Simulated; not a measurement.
**Hf: single-point calculation**

- system: Hf (2 atoms in the cell)
- method: DFT PBEsol, scalar-relativistic, plane waves, PAW, no spin polarisation

The structure derives from an entry of the Crystallography Open Database.

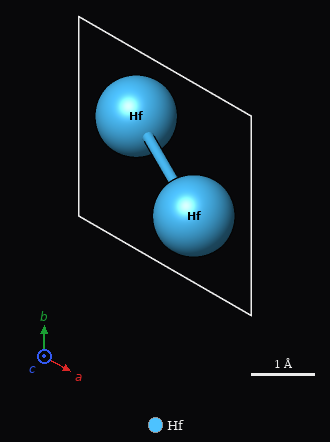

**Figure 1.** The structure as given in the input (ball-and-stick view of the cell of the calculation, along the c axis).

Input
```yaml
crystal:
  lattice:
    - [3.1966985242, 0.0, 0.0]
    - [-1.5983492621, 2.7684221302, 0.0]
    - [0.0, 0.0, 5.0578]
  atoms:
    - { symbol: Hf, position: [0.3333333333, 0.6666666667, 0.25] }
    - { symbol: Hf, position: [0.6666666667, 0.3333333333, 0.75] }
basis:
  ecutwfc: 420
kpoints:
  mp_grid: { grid: [6, 6, 4] }
hamiltonian:
  xc: pbesol
  pseudopotentials: { kind: paw }
scf:
  occupations: { method: gaussian, width: 0.1 }
output:
  forces: true
  stress: true
  eigenvalues: true
```

Machine: 1 thread of Arm Neoverse N1, 98 GiB of memory available, shared host.

Command:
```bash
dft run input.yaml --threads 1 --pin off --max-ram 2048MiB --backend cpu --events-out ev --progress --plain --runs-dir out
```

What the program printed
```
Engine: dft, aarch64-unknown-linux-gnu
Pseudopotentials: kind: paw
Pseudopotential: Hf, paw, valence charge 26, recommended cutoff 420 eV (normal), Hf.paw
Functional definition: PBEsol
  exchange = pbesol_x
  correlation = pbesol_c
Crystal: 2 atoms, lattice volume = 44.761 Å³
Basis set: ecut = 420 eV, 881 PW (Γ), exchange–correlation on 48×48×72 points (8 copies of the dense FFT grid, shifted against one another)
Bands: 32, of which v1, the nominal top of the filled ones, is band 26 counted from 1 (25 counted from 0)
Symmetry: 24 space group operations
Space group: P63/mmc (ITA 194), of the structure as read, at distance tolerance 3.6e-5 Å
k-points: 21 of 144
Non-local potential: Hf, projectors of the file, l = 0: 3, l = 1: 2, l = 2: 2, l = 3: 3
PAW form: soft (Blöchl's): semilocal exchange-correlation on the pseudo side does not see the compensation charge
PAW frozen core: Hf, regenerated for the run's functional, and the local potential with it (the file was generated under x = pbe(κ = 0.804, μ = 0.2195149727645171), c = pbe(β = 0.06672455060314922))
PAW one-centre angular grid: Hf, 590 points (default); XC on 64 Gauss nodes
Initial density: superposition of atomic densities (neutral atoms: chi_scale 0, normalization atom), corrected by the library's trained network
Initial wavefunctions: pseudopotential atomic-orbital guess
Functional: x = pbesol(κ = 0.804, μ = 0.12345679012345678), c = pbesol(β = 0.046)
SCF iter   1: F=—  HF=-31196.009062 eV  |F-HF|=—  |Δ(HF+E_count)|=         —  Δρ=2.91e-3  dr2=1.77e-3  ethr=1.77e-3  ⟨swp⟩=4.4  Hψ=2206  notcnv=0
preconditioner: auto → Kerker (q_TF=auto, 2.797 Å⁻¹)  [metal: Δε(μ)=0.026 eV  Ē_g=17.527 eV  σ=0.100 eV  W_gap=0.15  n_scr=22 (ndim 8)  ℏωp=38.5 eV  f_vac=0.000  D(μ)=3.59/eV (n_scr^D=36)]
SCF iter   2: F=—  HF=-31196.009521 eV  |F-HF|=—  |Δ(HF+E_count)|=   4.59e-4  Δρ=1.74e-3  dr2=6.30e-4  ethr=3.40e-6  ⟨swp⟩=2.2  Hψ=1346  notcnv=0
SCF iter   3: F=—  HF=-31196.009729 eV  |F-HF|=—  |Δ(HF+E_count)|=   2.08e-4  Δρ=6.00e-4  dr2=1.32e-4  ethr=1.21e-6  ⟨swp⟩=2.1  Hψ=1007  notcnv=0
SCF iter   4: F=—  HF=-31196.009677 eV  |F-HF|=—  |Δ(HF+E_count)|=   5.24e-5  Δρ=1.53e-4  dr2=7.04e-6  ethr=2.53e-7  ⟨swp⟩=2.0  Hψ=1163  notcnv=0
SCF iter   5: F=—  HF=-31196.009687 eV  |F-HF|=—  |Δ(HF+E_count)|=   1.05e-5  Δρ=3.00e-5  dr2=2.83e-7  ethr=1.35e-8  ⟨swp⟩=2.1  Hψ=1191  notcnv=0
SCF iter   6: F=-31196.009687 eV  HF=-31196.009687 eV  |F-HF|=5.81e-8  |Δ(HF+E_count)|=   5.95e-8  Δρ=1.53e-5  dr2=7.51e-8  ethr=1.92e-10  ⟨swp⟩=7.8  Hψ=3221  notcnv=0
SCF 1 converged in 6 iterations: F = -31196.009687 eV  dr2 = 7.51e-8
  greatest PAW one-centre occupation: 0.998 electrons in one spin orbital (limit 2), on the Hf atom at site 1 (counted from 0), in its partial waves of l = 0
SCF converged after 6 iterations
Free energy (F): -31196.009687 eV
Harris-Foulkes:  -31196.009687 eV  (|F-HF|=5.81e-8)
Internal energy: -31195.991703 eV  (E = F + TS)
E sigma→0 (E₀):  -31196.000695 eV
Entropy (-TS):   -0.017984 eV (-8.992 meV/atom)
Fermi energy:    19.788761 eV
--- Per-component energies (eV) ---
  E_band       = 64.909215
  E_kinetic    = 848.514395
  E_local      = -10157.429517  (includes V_loc(G=0)·N_el)
  E_nonlocal   = -2477.481373
  E_hartree    = 4772.448579
  E_xc         = -595.234428
  E_vxc        = -531.556360  (∫ρ·V_xc dr)
  E_paw        = -13614.588200  (= ΣΔE_a)
  E_vpaw       = 2837.990772  (= ΣTr[D̂ρ^β])
  E_aug_tail   = -0.000003  (compensation charges beyond the density's cutoff)
  E_ewald      = -9974.723339
  E_core_change = 2.502183  (= ΣΔE_core)
  E_smearing   = -0.017984  (= −TS)
  E_closure    = -0.000000  (closes the sum)
  Σ components = -31196.009687   (vs F -31196.009687, Δ=0.00e0)
--- Forces (eV/Å), atoms counted from 1 ---
  atom   1  Hf     0.00000000     0.00000000    -0.00000000
  atom   2  Hf     0.00000000    -0.00000000     0.00000000
  max |Σ_I F_I| component: 7.40e-17 eV/Å
--- Stress (GPa, compression-positive) ---
       -3.825791      -0.000000       0.000000
        0.000000      -3.825791       0.000000
        0.000000       0.000000      -3.106507
  P = ⅓ Tr σ = -3.5860 GPa (-35.860 kbar)
--- Band table (eV; the first three rows and the last of 21) ---
  k-point 0: bands = ["-42.1459", "-42.0744", "-11.2841", "-10.5465", "-10.5465", "-10.4173", "-10.4173", "-10.4102", "7.8824", "7.9115", "7.9142", "7.9142", "7.9174", "7.9174", "7.9186", "7.9265", "7.9265", "7.9375", "7.9557", "7.9557", "7.9932", "7.9968", "12.3542", "16.0140", "20.4011", "20.8886", "20.8886", "21.1733", "21.7081", "21.7081", "22.3479", "22.3479"]
  k-point 1: bands = ["-42.1355", "-42.0849", "-11.1636", "-10.5463", "-10.5277", "-10.5277", "-10.4364", "-10.4364", "7.8840", "7.8997", "7.8997", "7.9087", "7.9134", "7.9134", "7.9185", "7.9377", "7.9398", "7.9398", "7.9620", "7.9620", "7.9938", "7.9963", "12.9149", "15.6555", "19.8338", "20.6871", "20.6871", "20.7132", "21.3098", "21.3098", "23.1478", "23.1478"]
  k-point 2: bands = ["-42.1103", "-42.1103", "-10.8626", "-10.8626", "-10.4822", "-10.4822", "-10.4822", "-10.4822", "7.8931", "7.8931", "7.8993", "7.8993", "7.8993", "7.8993", "7.9308", "7.9308", "7.9587", "7.9587", "7.9587", "7.9587", "7.9950", "7.9950", "14.3303", "14.3303", "19.8842", "19.8842", "20.7757", "20.7757", "20.7757", "20.7757", "24.5085", "24.5085"]
  k-point 20: bands = ["-42.0696", "-42.0696", "-11.0844", "-11.0844", "-10.8765", "-10.8765", "-10.5502", "-10.5502", "7.9128", "7.9128", "7.9159", "7.9159", "7.9238", "7.9238", "7.9319", "7.9319", "7.9340", "7.9340", "7.9357", "7.9357", "7.9753", "7.9753", "17.9660", "17.9660", "18.2767", "18.2767", "19.5468", "19.5468", "22.2370", "22.2370", "24.7900", "24.7900"]
```

Results in brief

| quantity | value |
| --- | --- |
| outcome | converged |
| space group (tolerance 0.01 Å) | P6₃/mmc (194) |
| electrons treated | 52 |
| free energy | −31196.0097 eV |
| Fermi energy | 19.789 eV |
| gap on the k-point mesh | none (metallic) |
| pressure | −3.59 GPa |
| largest force (length of the vector) | under 0.001 eV/Å |
| wall time | 2.8 s |
| peak memory | 0.3 GiB |

Spin–orbit coupling is left out, which matters for Hf.
